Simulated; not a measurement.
# Cr(NH2)2 (CrN2H4): removing an electron

What does removing an electron cost or gain for Cr(NH2)2 (CrN2H4)? Each charged state is run at several levels.

Method: as each input shows; program: unnamed code, Gaussian basis.

The runs, in order: charge +1 quartet, at the geometry of the quintet (PBE0-D4/def2-TZVP, PBE-D4/def2-TZVP, r2SCAN-D4/def2-TZVP, B2PLYP/def2-TZVP, LC-ωPBE/def2-TZVP, B97M-V/def2-TZVP, PBE-QIDH/def2-TZVP, BLYP-D4/def2-TZVP, LC-ωPBE(0.10)/def2-TZVP, LC-ωPBE(0.15)/def2-TZVP, LC-ωPBE(0.20)/def2-TZVP, LC-ωPBE(0.30)/def2-TZVP); the starting quintet's energies come from earlier runs.

2 further runs of the same task are left out: 1 for a known fault of the program, 1 that didn't finish.

## 1. The geometry

The quintet was relaxed beforehand with PBE0-D4/def2-TZVP.

7 atoms, charge 0, spin multiplicity 5.

Atoms are counted from 1 here; the program's logs count them from 0.

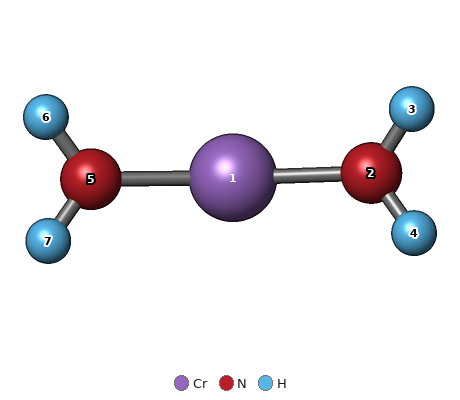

The structure; chromium purple, nitrogen red, hydrogen blue; atoms are numbered from 1 in the order of the file.

Formally the metal is d4. No spin-orbit coupling is included.

## 2. Charge +1 quartet at the fixed geometry, first pass, PBE0-D4/def2-SVP

in.yaml

```yaml
crystal:
  periodic: [false, false, false]
  atoms:
    - {symbol: Cr, position_ang: [0.262135, -0.299074, -0.002938]}
    - {symbol: N, position_ang: [0.051511, -0.073476, 1.842892]}
    - {symbol: H, position_ang: [0.518934, 0.622938, 2.409478]}
    - {symbol: H, position_ang: [-0.697311, -0.462568, 2.401616]}
    - {symbol: N, position_ang: [0.046818, -0.038411, -1.843489]}
    - {symbol: H, position_ang: [0.528028, 0.655453, -2.401370]}
    - {symbol: H, position_ang: [-0.710125, -0.404872, -2.406200]}
basis:
  gaussian: {orbitals: def2-SVP}
total_charge: 1
magnetization: {spin_polarized: true, initial_magnetization: 3}
hamiltonian: {xc: pbe0, dispersion: d4}
output: {orbitals: {seedname: orbitals}}
```

Launch:

```bash
dft run in.yaml --threads 2 --pin off --events-out ev --progress --plain --max-ram 4352MiB
```

What it wrote:

```text
Functional definition: PBE0
  name "PBE0"
  cite "Adamo & Barone, J. Chem. Phys. 110, 6158 (1999) doi:10.1063/1.478522"
  cite "Perdew, Burke & Ernzerhof, Phys. Rev. Lett. 77, 3865 (1996) doi:10.1103/PhysRevLett.77.3865"
  parent pbe
  parameter a = 0.25
  parameter kappa = 0.804
  parameter beta = 0.06672455060314922
  exchange = (1 - a)*pbe_x(kappa = kappa, mu = beta*pi^2/3) + a*exact_x
  correlation = pbe_c(beta = beta)
849 factors; integrals over basis functions are off by at most 8.7e-4 eV
mean field evaluation 1: about -31427.2337 eV, gradient 6.4e1 eV
mean field evaluation 2: about -31343.0232 eV, gradient 1.4e2 eV
mean field evaluation 4: about -31443.5786 eV, gradient 5.6e0 eV
mean field evaluation 8: about -31443.9473 eV, gradient 1.1e0 eV
mean field evaluation 16: about -31444.1609 eV, gradient 7.8e-2 eV
mean field evaluation 32: about -31444.1610 eV, gradient 3.4e-5 eV
mean field -31444.16097627 eV, -1155.5516022600 hartree, gradient 2.1e-5 eV, S^2 4.306082; 6 other end points of the search recorded, 0 dependent functions left out
reference -31444.16103707 eV, -1155.5516044945 hartree; 22, 19 occupied and 57, 60 virtual orbitals, 849 factors
Total energy: -31444.23429361 eV, -1155.5542966227 hartree
```

It took 5.5 s on 2 threads of Intel Xeon Platinum 8375C at 2.90GHz, shared host.

Report: HOMO -11.91 eV, LUMO -9.48 eV (over both spins); ⟨S²⟩ 4.306 (pure: 3.75). Doubts: spin contamination.

## 3. Charge +1 quartet at the fixed geometry, PBE0-D4/def2-TZVP

start.molden holds the orbitals of an earlier run on this state, given as this run's starting guess.

Changes to in.yaml since step 2:

```diff
@@ -11,3 +11,3 @@
 basis:
-  gaussian: {orbitals: def2-SVP}
+  gaussian: {orbitals: def2-TZVP, initial_orbitals: start.molden}
 total_charge: 1
@@ -15,2 +15,3 @@
 hamiltonian: {xc: pbe0, dispersion: d4}
+scf: {omitted_lower_state_checks: [starts]}
 output: {orbitals: {seedname: orbitals}}
```

The command is unchanged.

What it wrote:

```text
Functional definition: PBE0
  name "PBE0"
  cite "Adamo & Barone, J. Chem. Phys. 110, 6158 (1999) doi:10.1063/1.478522"
  cite "Perdew, Burke & Ernzerhof, Phys. Rev. Lett. 77, 3865 (1996) doi:10.1103/PhysRevLett.77.3865"
  parent pbe
  parameter a = 0.25
  parameter kappa = 0.804
  parameter beta = 0.06672455060314922
  exchange = (1 - a)*pbe_x(kappa = kappa, mu = beta*pi^2/3) + a*exact_x
  correlation = pbe_c(beta = beta)
these checks for a lower state are left out or cut short: starts
975 factors; their error is unknown
mean field evaluation 1: about -31449.4959 eV, gradient 7.5e1 eV
mean field evaluation 2: about -31451.5184 eV, gradient 2.5e0 eV
mean field evaluation 4: about -31451.7305 eV, gradient 2.6e-1 eV
mean field evaluation 8: about -31451.7325 eV, gradient 1.9e-5 eV
mean field -31451.73245997 eV, -1155.8298491541 hartree, gradient 9.1e-6 eV, S^2 4.155866; 0 other end points of the search recorded, 0 dependent functions left out
reference -31451.73249568 eV, -1155.8298504661 hartree; 22, 19 occupied and 109, 112 virtual orbitals, 975 factors
Total energy: -31451.80575222 eV, -1155.8325425944 hartree
Checks for a lower state left out: starts
```

It took 4.5 s on 2 threads of Intel Xeon Platinum 8375C at 2.90GHz, shared host.

From the report: HOMO -12.09 eV, LUMO -9.52 eV (over both spins); ⟨S²⟩ 4.156 (pure: 3.75). Doubts: spin contamination.

## 4. Charge +1 quartet at the fixed geometry, PBE-D4/def2-TZVP

Changes to in.yaml since step 3:

```diff
@@ -14,3 +14,3 @@
 magnetization: {spin_polarized: true, initial_magnetization: 3}
-hamiltonian: {xc: pbe0, dispersion: d4}
+hamiltonian: {xc: pbe, dispersion: d4}
 scf: {omitted_lower_state_checks: [starts]}
```

Same command.

What it wrote:

```text
Functional definition: PBE
  name "PBE"
  cite "Perdew, Burke & Ernzerhof, Phys. Rev. Lett. 77, 3865 (1996) doi:10.1103/PhysRevLett.77.3865"
  parent pbe
  parameter kappa = 0.804
  parameter beta = 0.06672455060314922
  exchange = pbe_x(kappa = kappa, mu = beta*pi^2/3)
  correlation = pbe_c(beta = beta)
these checks for a lower state are left out or cut short: starts
915 factors; their error is unknown
mean field evaluation 1: about -31451.2926 eV, gradient 6.3e0 eV
mean field evaluation 2: about -31451.4877 eV, gradient 5.3e-1 eV
mean field evaluation 4: about -31451.4725 eV, gradient 2.4e-1 eV
mean field evaluation 8: about -31451.4726 eV, gradient 2.0e-5 eV
mean field -31451.47263979 eV, -1155.8203009383 hartree, gradient 4.9e-5 eV, S^2 3.982084; 0 other end points of the search recorded, 0 dependent functions left out
reference -31451.47268692 eV, -1155.8203026704 hartree; 22, 19 occupied and 109, 112 virtual orbitals, 915 factors
Total energy: -31451.56006608 eV, -1155.8235137954 hartree
Checks for a lower state left out: starts
```

Wall time 3 s (2 threads of Intel Xeon Platinum 8375C at 2.90GHz, shared host).

Report: HOMO -11.38 eV, LUMO -10.73 eV (over both spins); ⟨S²⟩ 3.982 (pure: 3.75). Doubts: spin contamination.

## 5. Charge +1 quartet at the fixed geometry, r2SCAN-D4/def2-TZVP

Changes to in.yaml since step 4:

```diff
@@ -14,3 +14,3 @@
 magnetization: {spin_polarized: true, initial_magnetization: 3}
-hamiltonian: {xc: pbe, dispersion: d4}
+hamiltonian: {xc: r2scan, dispersion: d4}
 scf: {omitted_lower_state_checks: [starts]}
```

Same command.

What it wrote:

```text
Functional definition: r2SCAN
  name "r2SCAN"
  cite "Furness, Kaplan, Ning, Perdew & Sun, J. Phys. Chem. Lett. 11, 8208 (2020) doi:10.1021/acs.jpclett.0c02405"
  cite "Furness, Kaplan, Ning, Perdew & Sun, J. Phys. Chem. Lett. 11, 9248 (2020) doi:10.1021/acs.jpclett.0c03077"
  parent r2scan
  parameter k0 = 0.174
  parameter k1 = 0.065
  parameter a1 = 4.9479
  exchange = r2scan_x(k0 = k0, k1 = k1, a1 = a1)
  correlation = r2scan_c
these checks for a lower state are left out or cut short: starts
915 factors; their error is unknown
mean field evaluation 1: about -31458.9128 eV, gradient 3.6e0 eV
mean field evaluation 2: about -31458.9676 eV, gradient 1.4e-1 eV
mean field evaluation 4: about -31458.9465 eV, gradient 7.1e-3 eV
mean field evaluation 8: about -31458.9465 eV, gradient 1.7e-5 eV
mean field -31458.94651776 eV, -1156.0949608877 hartree, gradient 1.7e-5 eV, S^2 4.144151; 0 other end points of the search recorded, 0 dependent functions left out
reference -31458.94653372 eV, -1156.0949614745 hartree; 22, 19 occupied and 109, 112 virtual orbitals, 915 factors
Total energy: -31458.96676837 eV, -1156.0957050839 hartree
Checks for a lower state left out: starts
```

Wall time 4.9 s (2 threads of Intel Xeon Platinum 8375C at 2.90GHz, shared host).

Report: HOMO -11.35 eV, LUMO -10.56 eV (over both spins); ⟨S²⟩ 4.144 (pure: 3.75). Doubts: spin contamination.

## 6. Charge +1 quartet at the fixed geometry, B2PLYP/def2-TZVP

Changes to in.yaml since step 5:

```diff
@@ -14,4 +14,3 @@
 magnetization: {spin_polarized: true, initial_magnetization: 3}
-hamiltonian: {xc: r2scan, dispersion: d4}
+hamiltonian: {xc: {name: B2PLYP}}
 scf: {omitted_lower_state_checks: [starts]}
-output: {orbitals: {seedname: orbitals}}
```

Same command.

What it wrote (excerpt; [...] marks lines left out):

```text
Functional definition: B2PLYP
  name "B2PLYP"
  cite "Grimme, J. Chem. Phys. 124, 034108 (2006) doi:10.1063/1.2148954"
  cite "Becke, Phys. Rev. A 38, 3098 (1988) doi:10.1103/PhysRevA.38.3098"
  cite "Lee, Yang & Parr, Phys. Rev. B 37, 785 (1988) doi:10.1103/PhysRevB.37.785"
[...]
1017 factors; integrals over basis functions are off by at most 1.0e-3 eV
[...]
mean field -31445.95708761 eV, -1155.6176081346 hartree, gradient 3.5e-6 eV, S^2 4.350421; 0 other end points of the search recorded, 0 dependent functions left out
7 core orbitals not correlated: weight in the atoms' cores, before any rotation towards them, 1.000 or more for the frozen orbitals, at most 0.000 for the correlated occupied ones
reference -31445.95724057 eV, -1155.6176137556 hartree; 15, 12 occupied and 109, 112 virtual orbitals, 1017 factors
second order -26.09206390 eV of doubles, -0.00000000 eV of singles
Total energy: -31453.00209782 eV, -1155.8765074845 hartree
Checks for a lower state left out: starts
```

It took 6.5 s on 2 threads of Intel Xeon Platinum 8375C at 2.90GHz, shared host.

Report: ⟨S²⟩ 4.350 (pure: 3.75). Doubts: spin contamination.

## 7. Charge +1 quartet at the fixed geometry, LC-ωPBE/def2-TZVP

Changes to in.yaml since step 6:

```diff
@@ -14,3 +14,4 @@
 magnetization: {spin_polarized: true, initial_magnetization: 3}
-hamiltonian: {xc: {name: B2PLYP}}
+hamiltonian: {xc: {name: LC-wPBE}}
 scf: {omitted_lower_state_checks: [starts]}
+output: {orbitals: {seedname: orbitals}}
```

The command is unchanged.

What it wrote (excerpt; [...] marks lines left out):

```text
Functional definition: LC-wPBE
  name "LC-wPBE"
  cite "Vydrov & Scuseria, J. Chem. Phys. 125, 234109 (2006) doi:10.1063/1.2409292"
  cite "Heyd & Scuseria, J. Chem. Phys. 120, 7274 (2004) doi:10.1063/1.1668634"
  cite "Ernzerhof & Perdew, J. Chem. Phys. 109, 3313 (1998) doi:10.1063/1.476928"
  cite "Perdew, Burke & Ernzerhof, Phys. Rev. Lett. 77, 3865 (1996) doi:10.1103/PhysRevLett.77.3865"
  parent pbe
[...]
915 factors; their error is unknown
296 factors; integrals over basis functions are off by at most 3.9e-5 eV
[...]
mean field -31453.82995793 eV, -1155.9069307823 hartree, gradient 2.5e-5 eV, S^2 4.149035; 0 other end points of the search recorded, 0 dependent functions left out
reference -31453.82995794 eV, -1155.9069307826 hartree; 22, 19 occupied and 109, 112 virtual orbitals, 915 factors
Total energy: -31453.82995794 eV, -1155.9069307826 hartree
Checks for a lower state left out: starts
```

Run time: 8 s. Hardware: 2 threads of Intel Xeon Platinum 8375C at 2.90GHz, shared host.

HOMO -14.48 eV, LUMO -7.19 eV (over both spins); ⟨S²⟩ 4.149 (pure: 3.75). Doubts: spin contamination.

## 8. Charge +1 quartet at the fixed geometry, B97M-V/def2-TZVP

Changes to in.yaml since step 7:

```diff
@@ -14,3 +14,3 @@
 magnetization: {spin_polarized: true, initial_magnetization: 3}
-hamiltonian: {xc: {name: LC-wPBE}}
+hamiltonian: {xc: {name: B97M-V}}
 scf: {omitted_lower_state_checks: [starts]}
```

Launched as before.

What it wrote (excerpt; [...] marks lines left out):

```text
Functional definition: B97M-V
  name "B97M-V"
  cite "Mardirossian & Head-Gordon, J. Chem. Phys. 142, 074111 (2015) doi:10.1063/1.4907719"
  cite "Becke, J. Chem. Phys. 107, 8554 (1997) doi:10.1063/1.475007"
  cite "Vydrov & Van Voorhis, J. Chem. Phys. 133, 244103 (2010) doi:10.1063/1.3521275"
  # Of w^i u^j: cxij and so on, Table III.
[...]
  gx(w, u) = cx00 + cx01*u + cx02*u^2 + (cx10 + cx11*u)*w
  gss(w, u) = css00 + css02*u^2 + css10*w + (css32*w^3 + css42*w^4)*u^2
  gos(w, u) = cos00 + cos01*u + cos03*u^3 + cos10*w + cos32*w^3*u^2
[...]
      + integral(e_c_pw_mod_opposite_spin*gos(b97_w_opposite, b97_u_opposite)) + vv10(b, c)
[...]
915 factors; their error is unknown
[...]
mean field -31453.73649960 eV, -1155.9034962519 hartree, gradient 2.1e-5 eV, S^2 4.177222; 0 other end points of the search recorded, 0 dependent functions left out
reference -31453.73656885 eV, -1155.9034987967 hartree; 22, 19 occupied and 109, 112 virtual orbitals, 915 factors
Total energy: -31453.73656885 eV, -1155.9034987967 hartree
Checks for a lower state left out: starts
```

Wall time 11 s (2 threads of Intel Xeon Platinum 8375C at 2.90GHz, shared host).

From the report: HOMO -11.36 eV, LUMO -10.73 eV (over both spins); ⟨S²⟩ 4.177 (pure: 3.75). Doubts: spin contamination.

(Continued in part 2 of 2.)
